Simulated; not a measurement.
## ZnS: field-gradient calculation

The run: field-gradient calculation of ZnS (P1, 4 atoms in the cell). Method and program: DFT, PBE, PAW with the program's default frozen-core files, scalar-relativistic, no spin polarisation.

The structure derives from an entry of the Crystallography Open Database. It belongs to a series of runs on one base structure; here: equal xy, yz and zx shear strains of -2 %, PAW files. Figures and captions count atoms from 1; the log counts them from 0 in places.

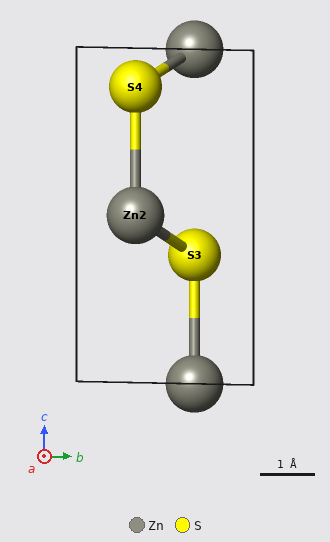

**Figure 1.** The input geometry (ball-and-stick view of the cell of the calculation, along the a axis; atoms are numbered from 1 in the order of the input). Near neighbours in the crystal (not all of them lie inside the picture): Zn has 4 S at 2.28 to 2.40 Å; S has 4 Zn at 2.28 to 2.40 Å.

**Input**
```yaml
crystal:
  lattice:
    - [3.8109987816, -0.0381099878, -0.0381099878]
    - [-1.9385036084, 3.3194767525, -0.0139492237]
    - [-0.06234, -0.06234, 6.234]
  atoms:
    - { symbol: Zn, position: [0.3333333333, 0.6666666667, 0.0] }
    - { symbol: Zn, position: [0.6666666667, 0.3333333333, 0.5] }
    - { symbol: S, position: [0.3333333333, 0.6666666667, 0.385] }
    - { symbol: S, position: [0.6666666667, 0.3333333333, 0.885] }
kpoints:
  mp_grid: { grid: [8, 8, 5] }
scf:
  occupations: { method: fermi_dirac, width: 0.03 }
hamiltonian:
  xc: pbe
  pseudopotentials: { kind: paw }
output:
  forces: true
  stress: true
  eigenvalues: true
  efg: { contact_densities: true }
  write_density: true
  write_potential: true
  elf: true
  volumetric_format: npy
```

Command:
```bash
dft run input.yaml --threads 1 --pin off --max-ram 4096MiB --backend cpu --events-out ev --progress --plain --runs-dir out
```

**Log**
```
Engine: dft, x86_64-unknown-linux-gnu
Pseudopotentials: kind: paw
Pseudopotential: Zn, paw, valence charge 12, recommended cutoff 420 eV (normal), Zn.paw
Pseudopotential: S, paw, valence charge 6, recommended cutoff 420 eV (normal), S.paw
Functional definition: PBE
  parameter kappa = 0.804
  parameter beta = 0.06672455060314922
  exchange = pbe_x(kappa = kappa, mu = beta*pi^2/3)
  correlation = pbe_c(beta = beta)
Crystal: 4 atoms, lattice volume = 78.387 Å³
Basis set: ecut = 420 eV, 1531 PW (Γ), exchange–correlation on 54×54×90 points (8 copies of the dense FFT grid, shifted against one another)
Bands: 22, of which v1, the nominal top of the filled ones, is band 18 counted from 1 (17 counted from 0)
Symmetry: 1 space group operations
Space group: P1 (ITA 1), of the structure as read, at distance tolerance 4.3e-5 Å
k-points: 162 of 320 (time reversal used)
Non-local potential: Zn, projectors of the file, l = 0: 2, l = 1: 2, l = 2: 3, l = 3: 1
Non-local potential: S, projectors of the file, l = 0: 2, l = 1: 2, l = 2: 2
PAW form: soft (Blöchl's): semilocal exchange-correlation on the pseudo side does not see the compensation charge
PAW one-centre angular grid: Zn, 590 points (default); XC on 64 Gauss nodes
PAW one-centre angular grid: S, 110 points (default); XC on 64 Gauss nodes
Initial density: superposition of atomic densities (neutral atoms: chi_scale 0, normalization atom), corrected by the library's trained network
Initial wavefunctions: pseudopotential atomic-orbital guess
Functional: x = pbe(κ = 0.804, μ = 0.2195149727645171), c = pbe(β = 0.06672455060314922)
SCF iter   1: F=—  HF=-8445.406580 eV  |F-HF|=—  |Δ(HF+E_count)|=         —  Δρ=5.14e-4  dr2=1.79e-4  ethr=1.77e-3  ⟨swp⟩=6.2  Hψ=17552  notcnv=0
preconditioner: auto → Resta (q_TF=auto, 2.396 Å⁻¹)  ε∞=6.6  [insulator: Δε(μ)=2.171 eV  Ē_g=10.663 eV  σ=0.030 eV  W_gap=1.00  n_scr=22 (ndim 8)  ℏωp=25.2 eV  f_vac=0.040  D(μ)=0.00/eV (n_scr^D=0)  ε∞_Penn≈6.6]
SCF iter   2: F=—  HF=-8445.406959 eV  |F-HF|=—  |Δ(HF+E_count)|=   3.79e-4  Δρ=4.31e-4  dr2=1.12e-4  ethr=4.98e-7  ⟨swp⟩=2.7  Hψ=8535  notcnv=0
SCF iter   3: F=—  HF=-8445.407043 eV  |F-HF|=—  |Δ(HF+E_count)|=   8.44e-5  Δρ=1.45e-4  dr2=1.24e-5  ethr=3.12e-7  ⟨swp⟩=2.0  Hψ=6183  notcnv=0
SCF iter   4: F=—  HF=-8445.406987 eV  |F-HF|=—  |Δ(HF+E_count)|=   5.62e-5  Δρ=7.53e-5  dr2=4.90e-6  ethr=3.44e-8  ⟨swp⟩=2.0  Hψ=6480  notcnv=0
SCF iter   5: F=—  HF=-8445.406987 eV  |F-HF|=—  |Δ(HF+E_count)|=   6.70e-7  Δρ=3.04e-5  dr2=6.36e-7  ethr=1.36e-8  ⟨swp⟩=2.0  Hψ=5828  notcnv=0
SCF iter   6: F=-8445.406987 eV  HF=-8445.406987 eV  |F-HF|=1.28e-8  |Δ(HF+E_count)|=   3.65e-7  Δρ=1.18e-5  dr2=8.37e-8  ethr=2.78e-10  ⟨swp⟩=6.0  Hψ=24922  notcnv=0
SCF 1 converged in 6 iterations: F = -8445.406987 eV  dr2 = 8.37e-8
  greatest PAW one-centre occupation: 0.984 electrons in one spin orbital (limit 2), on the Zn atom at site 0 (counted from 0), in its partial waves of l = 2
SCF converged after 6 iterations
Free energy (F): -8445.406987 eV
Harris-Foulkes:  -8445.406987 eV  (|F-HF|=1.28e-8)
Internal energy: -8445.406987 eV  (E = F + TS)
E sigma→0 (E₀):  -8445.406987 eV
Fermi energy:    7.024649 eV
--- Per-component energies (eV) ---
  E_band       = 12.402830
  E_kinetic    = 477.266545
  E_local      = -4081.034892  (includes V_loc(G=0)·N_el)
  E_nonlocal   = 1285.438444
  E_hartree    = 1707.336186
  E_xc         = -469.106725
  E_vxc        = -279.514454  (∫ρ·V_xc dr)
  E_paw        = -4856.930220  (= ΣΔE_a)
  E_vpaw       = -804.419153  (= ΣTr[D̂ρ^β])
  E_aug_tail   = -0.000728  (compensation charges beyond the density's cutoff)
  E_ewald      = -2508.375597
  E_smearing   = -0.000000  (= −TS)
  E_closure    = -0.000000  (closes the sum)
  Σ components = -8445.406987   (vs F -8445.406987, Δ=0.00e0)
--- Forces (eV/Å), atoms counted from 1 ---
  atom   1  Zn     0.20739019     0.08893689     0.32659354
  atom   2  Zn    -0.03704529     0.08052697     0.32018744
  atom   3  S      0.06828510    -0.08050468    -0.31771567
  atom   4  S     -0.23863716    -0.08896600    -0.32908205
  max |Σ_I F_I| component: 1.67e-5 eV/Å
--- Stress (GPa, compression-positive) ---
        3.089591       1.197628       0.734599
        1.197628       3.068728       0.733349
        0.734599       0.733349       1.015359
  P = ⅓ Tr σ = 2.3912 GPa (23.912 kbar)
--- PAW observables at the nuclei: V_zz in 10²¹ V/m², potentials from the cell's mean, atoms counted from 1 ---
  atom   1  Zn V_zz =    +1.870649   η = 0.8407   by run symmetry: allowed
            electrostatic potential = -3941.659997 V   contact ρ = 166603.955125 e/Å³
  atom   2  Zn V_zz =    +1.887629   η = 0.3841   by run symmetry: allowed
            electrostatic potential = -3941.661027 V   contact ρ = 166603.909985 e/Å³
  atom   3  S  V_zz =    -0.962034   η = 0.4323   by run symmetry: allowed
            electrostatic potential = -1633.136902 V   contact ρ = 19764.949946 e/Å³
  atom   4  S  V_zz =    -0.825312   η = 0.4758   by run symmetry: allowed
            electrostatic potential = -1633.136817 V   contact ρ = 19764.949157 e/Å³
--- Band table (eV; the first three rows and the last of 162) ---
  k-point 0: bands = ["-7.3288", "-6.4030", "-0.5030", "-0.4969", "-0.4386", "-0.4325", "-0.4182", "-0.0181", "-0.0151", "0.0604", "0.0639", "0.2227", "0.7071", "4.9767", "5.0483", "5.8229", "5.8295", "5.9349", "8.1110", "8.8606", "12.0509", "12.2487"]
  k-point 1: bands = ["-7.2526", "-6.5066", "-0.5001", "-0.4937", "-0.4452", "-0.4407", "-0.4239", "-0.1083", "-0.0077", "-0.0053", "0.0582", "0.0590", "1.3554", "5.0472", "5.0967", "5.1290", "5.7365", "5.8084", "8.7630", "8.9667", "12.1019", "12.1607"]
  k-point 2: bands = ["-7.0429", "-6.7598", "-0.4916", "-0.4843", "-0.4599", "-0.4582", "-0.4189", "-0.3416", "0.0152", "0.0163", "0.0414", "0.0417", "2.4717", "3.7806", "5.2499", "5.3193", "5.5196", "5.5884", "9.2409", "9.3851", "12.2218", "12.2969"]
  k-point 161: bands = ["-6.2935", "-6.1858", "-0.4827", "-0.4380", "-0.3124", "-0.2624", "-0.1335", "-0.1039", "0.0483", "0.0653", "0.2034", "0.2209", "0.8772", "1.1068", "3.9489", "4.1091", "4.4775", "4.5720", "9.3306", "9.7702", "11.0340", "11.2729"]
```

**File rho_z.tsv**
```
# z_ang	rho[e/angstrom^3]
# format = dft-planar-average/11
# lattice	3.810998782	-0.038109988	-0.038109988
# lattice	-1.938503608	3.319476752	-0.013949224
# lattice	-0.062340000	-0.062340000	6.234000000
# sites	4
# site	30	-0.022002812	2.200281173	-0.022002812
# site	30	1.863327985	1.049915592	3.086943600
# site	16	-0.046003712	2.176280273	2.378087188
# site	16	1.839327085	1.025914692	5.487033600
0.000000	1.447007e0
0.138547	1.198452e0
0.277094	7.593789e-1
0.415642	4.202147e-1
0.554189	2.411382e-1
0.692736	1.555501e-1
0.831283	1.122655e-1
0.969830	9.288237e-2
1.108377	8.984324e-2
1.246925	9.922619e-2
1.385472	1.200885e-1
1.524019	1.527768e-1
1.662566	1.958959e-1
1.801113	2.441062e-1
1.939661	2.890343e-1
2.078208	3.255368e-1
2.216755	3.580695e-1
2.355302	3.990471e-1
2.493849	4.614751e-1
2.632397	5.708560e-1
2.770944	7.845545e-1
2.909491	1.126576e0
3.048038	1.419335e0
3.186585	1.367657e0
3.325132	9.805151e-1
3.463680	5.680651e-1
3.602227	3.142745e-1
3.740774	1.908690e-1
3.879321	1.302736e-1
4.017868	1.001558e-1
4.156416	8.966749e-2
4.294963	9.309714e-2
4.433510	1.082063e-1
4.572057	1.349540e-1
4.710604	1.732532e-1
4.849152	2.198438e-1
4.987699	2.674576e-1
5.126246	3.083014e-1
5.264793	3.416031e-1
5.403340	3.766900e-1
5.541887	4.266488e-1
5.680435	5.074403e-1
5.818982	6.605495e-1
5.957529	9.443339e-1
6.096076	1.299534e0
```

**File v_z.tsv**
```
# z_ang	v_es[eV]	v_tot[eV]
# format = dft-planar-average/11
# xc	pbe
# density_cutoff_ev	1680
# datasets	Zn=:simpson_from_first_knot:soft	S=:simpson_from_first_knot:soft
# lattice	3.810998782	-0.038109988	-0.038109988
# lattice	-1.938503608	3.319476752	-0.013949224
# lattice	-0.062340000	-0.062340000	6.234000000
# sites	4
# site	30	-0.022002812	2.200281173	-0.022002812
# site	30	1.863327985	1.049915592	3.086943600
# site	16	-0.046003712	2.176280273	2.378087188
# site	16	1.839327085	1.025914692	5.487033600
0.000000	-1.239600e0	-1.347015e1
0.138547	2.311931e-1	-1.136788e1
0.277094	1.680806e0	-9.048886e0
0.415642	3.203890e0	-6.469846e0
0.554189	4.807146e0	-3.733929e0
0.692736	6.432077e0	-1.071589e0
0.831283	7.915689e0	1.148578e0
0.969830	8.945602e0	2.487873e0
1.108377	9.418423e0	2.956678e0
1.246925	9.557541e0	2.929157e0
1.385472	9.371745e0	2.460775e0
1.524019	8.737163e0	1.310129e0
1.662566	7.477777e0	-6.447113e-1
1.801113	5.688083e0	-3.126687e0
1.939661	3.819867e0	-5.684898e0
2.078208	2.303838e0	-7.945575e0
2.216755	9.862590e-1	-9.999855e0
2.355302	-4.348305e-1	-1.202422e1
2.493849	-1.809078e0	-1.389775e1
2.632397	-2.869882e0	-1.533433e1
2.770944	-3.361159e0	-1.600607e1
2.909491	-3.035829e0	-1.567674e1
3.048038	-1.944890e0	-1.438077e1
3.186585	-5.006069e-1	-1.245122e1
3.325132	9.553493e-1	-1.023574e1
3.463680	2.431215e0	-7.790960e0
3.602227	4.000361e0	-5.106903e0
3.740774	5.624663e0	-2.375695e0
3.879321	7.210933e0	1.255140e-1
4.017868	8.507093e0	1.943355e0
4.156416	9.239503e0	2.808261e0
4.294963	9.523146e0	2.991739e0
4.433510	9.513034e0	2.763337e0
4.572057	9.122276e0	1.987645e0
4.710604	8.191220e0	4.255688e-1
4.849152	6.626197e0	-1.845768e0
4.987699	4.729312e0	-4.425153e0
5.126246	3.010766e0	-6.858223e0
5.264793	1.649098e0	-8.979144e0
5.403340	2.870003e-1	-1.101779e1
5.541887	-1.145503e0	-1.299391e1
5.680435	-2.394232e0	-1.469193e1
5.818982	-3.204664e0	-1.578338e1
5.957529	-3.309365e0	-1.597340e1
6.096076	-2.565622e0	-1.513298e1
```

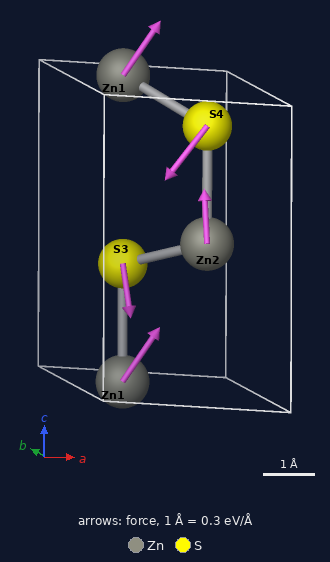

**Figure 2.** Forces on the atoms as pink arrows (ball-and-stick view of the cell of the calculation, seen slightly off an axis; atoms are numbered from 1 in the order of the input). The largest act on S4 (0.42 eV/Å); Zn1 (0.40 eV/Å); S3 (0.33 eV/Å); Zn2 (0.33 eV/Å). The geometry is not a stationary point of this energy.

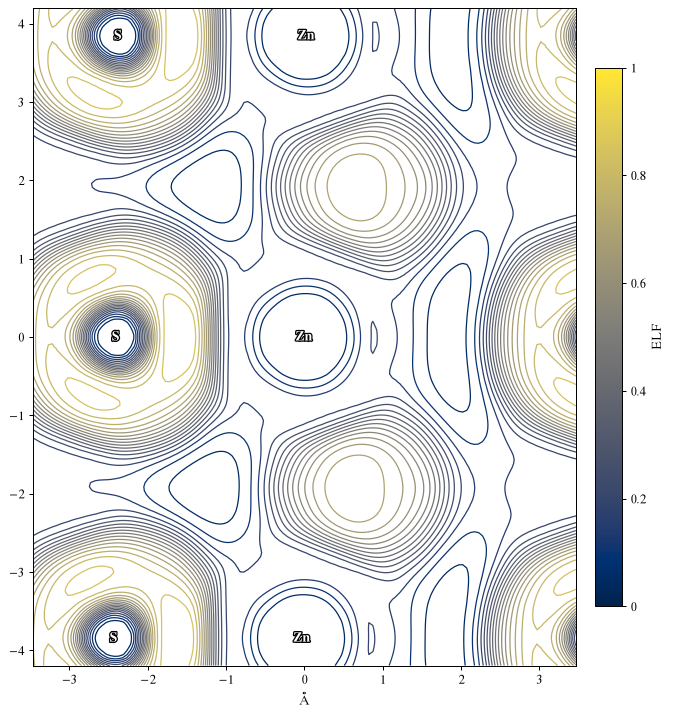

**Figure 3.** ELF on the (110) plane of the conventional cell. Atoms in the plane: Zn and S. Zn–S (2.40 Å): the ELF is about 0.55 at the midpoint. The fields are those of the smooth PAW valence density.

**Key numbers**

| quantity | value |
| --- | --- |
| outcome | converged |
| space group (tolerance 0.01 Å) | P1 (1) |
| electrons treated | 36 |
| free energy | −8445.4070 eV |
| Fermi energy | 7.025 eV |
| gap on the k-point mesh | 2.18 eV |
| pressure | 2.39 GPa |
| field gradient V_zz (10²¹ V/m²) | Zn 1.87, Zn 1.89, S −0.96, S −0.83 |
| largest force (length of the vector) | 0.416 eV/Å |
| hardware | 1 thread of Intel Xeon (Granite Rapids), 64 GiB of memory available, shared host |
| wall time | 16 s |
| peak memory | 0.57 GiB |
